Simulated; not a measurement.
# Run report: GeSi, single-point calculation

The run: single-point calculation of GeSi (P6₃mc, 4 atoms in the cell). Method and program: DFT, LDA, plane waves, PAW, no spin polarisation.

The structure derives from a Materials Project entry. Figures and captions count atoms from 1; the log counts them from 0 in places.

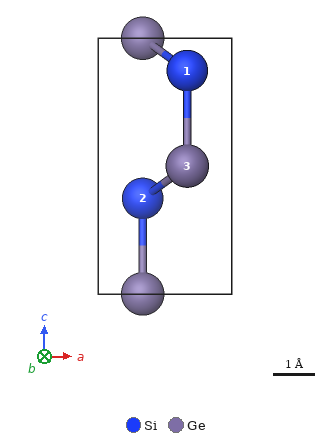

Fig. 1: The structure as given in the input (ball-and-stick view of the cell of the calculation, along the b axis; atoms are numbered from 1 in the order of the input).

### Results in brief

| quantity | value |
| --- | --- |
| outcome | converged |
| space group (tolerance 0.01 Å) | P6₃mc (186) |
| electrons treated | 36 |
| free energy | −9648.5279 eV |
| Fermi energy | 8.707 eV |
| gap on the k-point mesh | 0.20 eV |
| pressure | 6.97 GPa |
| largest force (length of the vector) | 0.008 eV/Å |
| hardware | 1 thread of Intel Xeon (Granite Rapids), 192 GiB of memory available, shared host |
| wall time | 5.4 s |
| peak memory | 0.4 GiB |

### Remarks

Settings chosen away from the usual ones: scf.occupations.width set to 0.3 (from 0.01). These settings are looser than, or depart from, a standard set-up, so the numbers are not reference values for this system.

### Input
```yaml
crystal:
  lattice:
    - [3.7783651693, 0.0, 0.0]
    - [-1.8891825846, 3.2721602214, 0.0]
    - [0.0, 0.0, 6.2532114744]
  atoms:
    - { symbol: Si, position: [0.6666666667, 0.3333333333, 0.8742072789] }
    - { symbol: Si, position: [0.3333333333, 0.6666666667, 0.3742072789] }
    - { symbol: Ge, position: [0.6666666667, 0.3333333333, 0.5007917211] }
    - { symbol: Ge, position: [0.3333333333, 0.6666666667, 0.0007917211] }
basis:
  ecutwfc: 420
kpoints:
  mp_grid: { grid: [12, 12, 6] }
hamiltonian:
  xc: lda
scf:
  occupations: { method: gaussian, width: 0.3 }
output:
  forces: true
  eigenvalues: true
  stress: true
```

Command:
```bash
dft run input.yaml --threads 1 --pin off --max-ram 3072MiB --backend cpu --events-out ev --progress --plain --runs-dir out
```

### Log
```
Engine: dft, x86_64-unknown-linux-gnu
Pseudopotentials: kind: paw
Pseudopotential: Si, paw, valence charge 4, recommended cutoff 420 eV (normal), Si.paw
Pseudopotential: Ge, paw, valence charge 14, recommended cutoff 420 eV (normal), Ge.paw
Functional definition: SPW92
  exchange = slater_x
  correlation = pw_c
Crystal: 4 atoms, lattice volume = 77.311 Å³
Basis set: ecut = 420 eV, 1521 PW (Γ)
Bands: 22, of which v1, the nominal top of the filled ones, is band 18 counted from 1 (17 counted from 0)
Symmetry: 12 space group operations
Space group: P63mc (ITA 186), of the structure as read, at distance tolerance 4.3e-5 Å
k-points: 76 of 864 (time reversal used)
Non-local potential: Si, projectors of the file, l = 0: 2, l = 1: 2, l = 2: 2
Non-local potential: Ge, projectors of the file, l = 0: 2, l = 1: 2, l = 2: 3, l = 3: 1
PAW form: soft (Blöchl's): semilocal exchange-correlation on the pseudo side does not see the compensation charge
PAW frozen core: Si, regenerated for the run's functional, and the local potential with it (the file was generated under x = pbe(κ = 0.804, μ = 0.2195149727645171), c = pbe(β = 0.06672455060314922))
PAW frozen core: Ge, regenerated for the run's functional, and the local potential with it (the file was generated under x = pbe(κ = 0.804, μ = 0.2195149727645171), c = pbe(β = 0.06672455060314922))
PAW one-centre angular grid: Si, 110 points (default); XC on 64 Gauss nodes
PAW one-centre angular grid: Ge, 590 points (default); XC on 64 Gauss nodes
Initial density: superposition of atomic densities (neutral atoms: chi_scale 0, normalization atom), corrected by the library's trained network
Initial wavefunctions: pseudopotential atomic-orbital guess
Functional: x = slater, c = lda
SCF iter   1: F=—  HF=-9648.533674 eV  |F-HF|=—  |Δ(HF+E_count)|=         —  Δρ=4.75e-3  dr2=1.03e-2  ethr=1.77e-3  ⟨swp⟩=5.0  Hψ=7253  notcnv=0
preconditioner: auto → Kerker (q_TF=auto, 2.402 Å⁻¹)  [metal: Δε(μ)=0.225 eV  Ē_g=18.936 eV  σ=0.300 eV  W_gap=0.37  n_scr=22 (ndim 8)  ℏωp=25.3 eV  f_vac=0.003  D(μ)=0.12/eV (n_scr^D=0)]
SCF iter   2: F=—  HF=-9648.529300 eV  |F-HF|=—  |Δ(HF+E_count)|=   4.37e-3  Δρ=2.86e-3  dr2=4.04e-3  ethr=2.87e-5  ⟨swp⟩=1.0  Hψ=2280  notcnv=0
SCF iter   3: F=—  HF=-9648.528046 eV  |F-HF|=—  |Δ(HF+E_count)|=   1.25e-3  Δρ=5.87e-4  dr2=1.37e-4  ethr=1.12e-5  ⟨swp⟩=3.0  Hψ=3174  notcnv=0
SCF iter   4: F=—  HF=-9648.528007 eV  |F-HF|=—  |Δ(HF+E_count)|=   3.86e-5  Δρ=2.48e-4  dr2=2.48e-5  ethr=3.81e-7  ⟨swp⟩=2.0  Hψ=3040  notcnv=0
SCF iter   5: F=—  HF=-9648.527951 eV  |F-HF|=—  |Δ(HF+E_count)|=   5.62e-5  Δρ=6.63e-5  dr2=5.27e-6  ethr=6.88e-8  ⟨swp⟩=2.0  Hψ=3040  notcnv=0
SCF iter   6: F=—  HF=-9648.527950 eV  |F-HF|=—  |Δ(HF+E_count)|=   1.12e-6  Δρ=2.49e-5  dr2=8.41e-7  ethr=1.46e-8  ⟨swp⟩=2.0  Hψ=2281  notcnv=0
SCF iter   7: F=-9648.527950 eV  HF=-9648.527950 eV  |F-HF|=3.54e-8  |Δ(HF+E_count)|=   1.59e-7  Δρ=7.94e-6  dr2=4.64e-8  ethr=2.78e-10  ⟨swp⟩=2.9  Hψ=6793  notcnv=0
SCF 1 converged in 7 iterations: F = -9648.527950 eV  dr2 = 4.64e-8
  greatest PAW one-centre occupation: 0.998 electrons in one spin orbital (limit 2), on the Ge atom at site 2 (counted from 0), in its partial waves of l = 2
SCF converged after 7 iterations
Free energy (F): -9648.527950 eV
Harris-Foulkes:  -9648.527950 eV  (|F-HF|=3.54e-8)
Internal energy: -9648.522142 eV  (E = F + TS)
E sigma→0 (E₀):  -9648.525046 eV
Entropy (-TS):   -0.005808 eV (-1.452 meV/atom)
Fermi energy:    8.707355 eV
--- Per-component energies (eV) ---
  E_band       = -277.700264
  E_kinetic    = 311.089810
  E_local      = -5177.748181  (includes V_loc(G=0)·N_el)
  E_nonlocal   = 900.469501
  E_hartree    = 2280.139555
  E_xc         = -263.224085
  E_vxc        = -228.646834  (∫ρ·V_xc dr)
  E_paw        = -4856.761034  (= ΣΔE_a)
  E_vpaw       = -643.146541  (= ΣTr[D̂ρ^β])
  E_aug_tail   = 0.000615  (compensation charges beyond the density's cutoff)
  E_ewald      = -2846.473635
  E_core_change = 3.985314  (= ΣΔE_core)
  E_smearing   = -0.005808  (= −TS)
  E_closure    = -0.000000  (closes the sum)
  Σ components = -9648.527950   (vs F -9648.527950, Δ=0.00e0)
--- Forces (eV/Å), atoms counted from 1 ---
  atom   1  Si    -0.00000000    -0.00000000    -0.00826144
  atom   2  Si     0.00000000     0.00000000    -0.00826144
  atom   3  Ge    -0.00000000    -0.00000000     0.00826353
  atom   4  Ge     0.00000000     0.00000000     0.00826353
  max |Σ_I F_I| component: 4.18e-6 eV/Å
--- Stress (GPa, compression-positive) ---
        6.994445      -0.000000      -0.000000
       -0.000000       6.994445       0.000000
       -0.000000       0.000000       6.933937
  P = ⅓ Tr σ = 6.9743 GPa (69.743 kbar)
--- Band table (eV; the first three rows and the last of 76) ---
  k-point 0: bands = ["-16.1031", "-16.1029", "-16.0991", "-16.0991", "-16.0953", "-16.0953", "-16.0650", "-16.0650", "-16.0592", "-16.0592", "-4.7251", "-2.3452", "0.6704", "6.9738", "6.9738", "8.3087", "8.7072", "8.7072", "9.3507", "10.7029", "10.7029", "10.7433"]
  k-point 1: bands = ["-16.1030", "-16.1029", "-16.0989", "-16.0989", "-16.0956", "-16.0956", "-16.0646", "-16.0646", "-16.0596", "-16.0596", "-4.6310", "-2.6757", "1.1866", "7.0524", "7.0524", "7.2392", "8.5102", "8.5102", "9.4455", "10.8810", "10.8810", "11.3130"]
  k-point 2: bands = ["-16.1029", "-16.1029", "-16.0982", "-16.0982", "-16.0963", "-16.0963", "-16.0635", "-16.0635", "-16.0606", "-16.0606", "-4.3517", "-3.3054", "2.3689", "5.5358", "7.2821", "7.2821", "8.0856", "8.0856", "9.7266", "10.7619", "11.2914", "11.2914"]
  k-point 75: bands = ["-16.1032", "-16.1032", "-16.0915", "-16.0915", "-16.0896", "-16.0896", "-16.0618", "-16.0618", "-16.0615", "-16.0615", "-1.1989", "-1.1989", "0.5418", "0.5418", "3.6639", "3.6639", "6.3807", "6.3807", "10.0861", "10.0861", "12.3160", "12.3160"]
```
